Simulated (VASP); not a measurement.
# Li vacancy in LiBr: how the atoms around it move

A Li vacancy in LiBr, a crystal with space group Fm3̄m: charge state −1, in a supercell of 53 atoms. The atoms were relaxed with PBEsol in VASP.

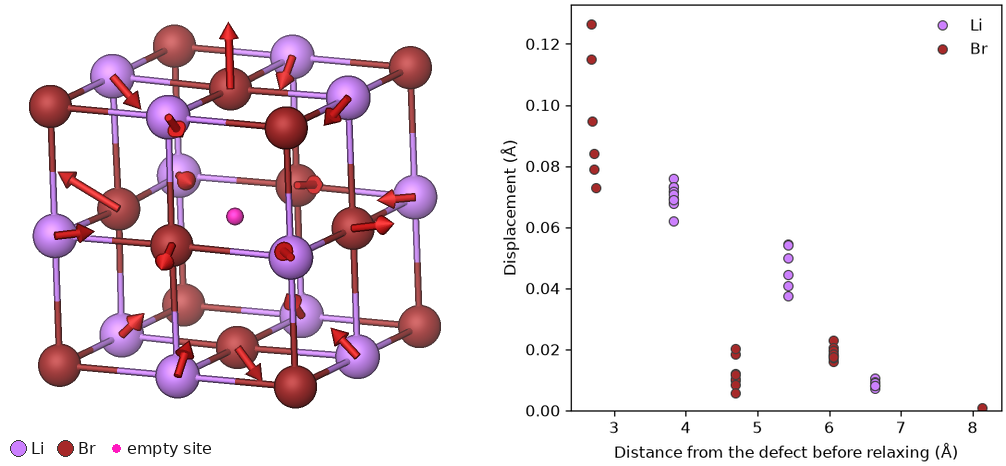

Left: the surroundings of the defect before relaxing, with arrows 12 times as long as the displacements. Right: how far each atom moves.

The nearest neighbours of the empty site are six Br. Their distance from it grows from 2.71 to 2.80 Å on average. The largest displacement is 0.13 Å; beyond 5.7 Å, half the shortest distance between a defect and its periodic image, no atom moves by more than 0.03 Å.

Measured cost: 52 s on 4 MPI ranks of AMD EPYC 7R43 (Zen 3), shared host (VASP, relaxation of atoms, PBEsol, Li26Br27, 53 atoms, charge -1, k-mesh 1×1×1, cutoff 300 eV).
